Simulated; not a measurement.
# Counting the atoms in a cell of CaIrSi₃

CaIrSi₃ in the tetragonal space group I4mm; a = 4.152 Å and c = 9.841 Å. This is the relaxed structure, by PBE with D3(BJ) dispersion.

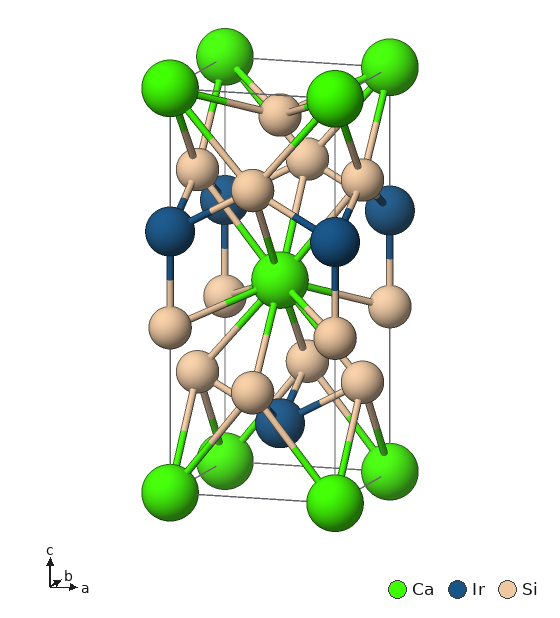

An atom on a face belongs half to this cell, one on an edge a quarter and one at a corner an eighth, since the neighbouring cells share it. That gives:

| element | place | drawn | share of each | atoms |
| --- | --- | --- | --- | --- |
| Ca | at a corner | 8 | 1/8 | 1 |
| Ca | inside | 1 | 1 | 1 |
| Ir | on an edge | 4 | 1/4 | 1 |
| Ir | inside | 1 | 1 | 1 |
| Si | on an edge | 4 | 1/4 | 1 |
| Si | on a face | 8 | 1/2 | 4 |
| Si | inside | 1 | 1 | 1 |

So the cell holds 2 Ca, 2 Ir and 6 Si, which is two formula units of CaIrSi₃.

Its volume is 169.66 Å³ and the atoms in it weigh 633.10 u, so the density is 633.10 × 1.6605 / 169.66 = 6.20 g/cm³.

Run time: 35 s on 4 threads of Arm Neoverse V1, shared host (cell relaxation, PBE+D3(BJ), CaSi3Ir, 5 atoms, k-mesh 10×10×10, cutoff 420 eV).
